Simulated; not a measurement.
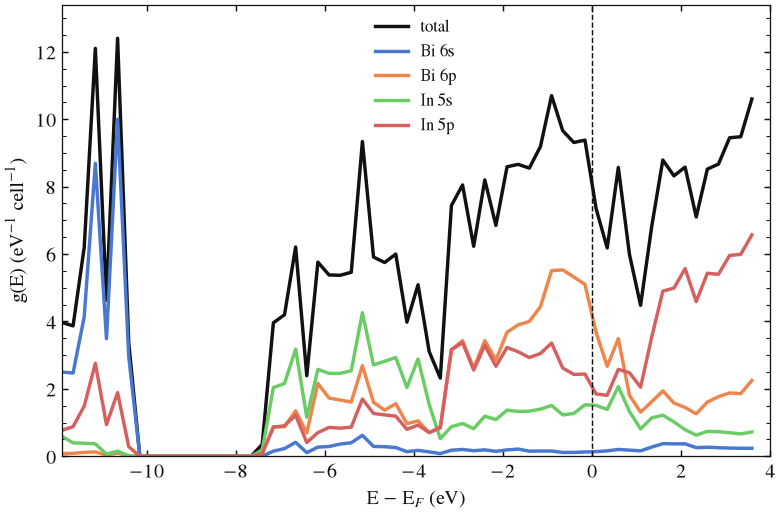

Density of states. Energies are counted from the Fermi level. The partial curves are projected on Löwdin-orthogonalised atomic shells.

System: In₅Bi₃, space group I4/mcm, 16 atoms in the cell, a database entry, rescaled; a = 8.78 Å, b = 8.78 Å, c = 8.78 Å, α = 121.60°, β = 121.60°, γ = 87.24°.

Computed with an electronic-structure code: DFT with r2SCAN, PAW plane waves, no spin polarisation, 5×5×6 k mesh, 500 eV cutoff.

What is the density of states at the Fermi level?

It is a metal. The density of states at the Fermi level is about 8.4 per eV and cell (mean within 0.25 eV), or 0.52 per atom.

Which states dominate at the Fermi level?

By projected weight, the states within 0.3 eV of the Fermi level are Bi 6p (55 %), In 5p (25 %) and In 5s (20 %).

Spin-orbit coupling is left out, which matters for Bi.

Time and hardware: the run behind this (16 atoms in its input) needed 16 min on one thread (processor not recorded). The program was a development build.
